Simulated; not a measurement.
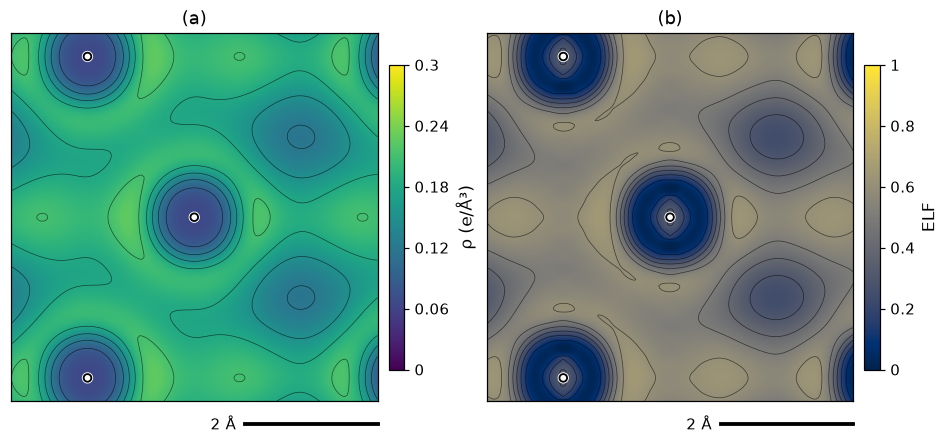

Figure 1: Al. (a) valence charge density (pseudo); (b) ELF on the (100) plane of the standardised cell. Circles mark the nuclei in the plane (Al).

Space group P2₁/m; a structure from a database of computed crystals, not necessarily the ambient phase.

The calculation used Kohn-Sham DFT of a periodic cell, PBE, built-in PAW.

In a PAW calculation such maps are meaningful between the atoms, not at the nuclei.

The calculation's input:

```
crystal:
  lattice:
    - [2.8124553515, 0.0140622768, 0.0]
    - [-1.3940493868, 2.428626643, 0.0]
    - [0.0, 0.0, 4.86685]
  atoms:
    - { symbol: Al, position: [0.3333333333, 0.6666666667, 0.25] }
    - { symbol: Al, position: [0.6666666667, 0.3333333333, 0.75] }
hamiltonian:
  xc: pbe
  pseudopotentials: { kind: paw }
kpoints:
  mp_grid: { grid: [11, 11, 6] }
scf:
  occupations: { method: fermi_dirac, width: 0.05 }
output:
  forces: true
  stress: true
  eigenvalues: true
  write_density: true
  write_potential: true
  elf: true
  volumetric_format: npy
relax:
  f_tol: 0.01
  max_steps: 40
```

Command:

```sh
dft run input.yaml --threads 2 --pin off --max-ram 5632MiB --backend cpu --events-out ev --progress --plain --runs-dir out
```

Below, planes, directions and counts refer to the standardised cell (a = 2.82 Å, b = 4.85 Å, c = 4.87 Å, α = 90.00°, β = 90.00°, γ = 90.29°).

The fields are those of the relaxed geometry.

Describe what can be read from this map.

Atoms in the plane: Al.
Al–Al (2.92 Å): the density is about 0.19 e/Å³ at the midpoint; the ELF peaks at about 0.60 between the atoms.
Between the atoms the lowest density in this plane is 0.12 e/Å³.

Metal or insulator at this level of theory?

It is metallic or semimetallic at this level of theory: no gap opens.

Cost: the PBE relaxation behind this (2 atoms in its input) took 4.8 s (wall time) on 2 threads of Intel Xeon at 2.7 GHz, with a peak memory of 0.39 GiB. The host was shared, so the time is rough. The program was a development build.
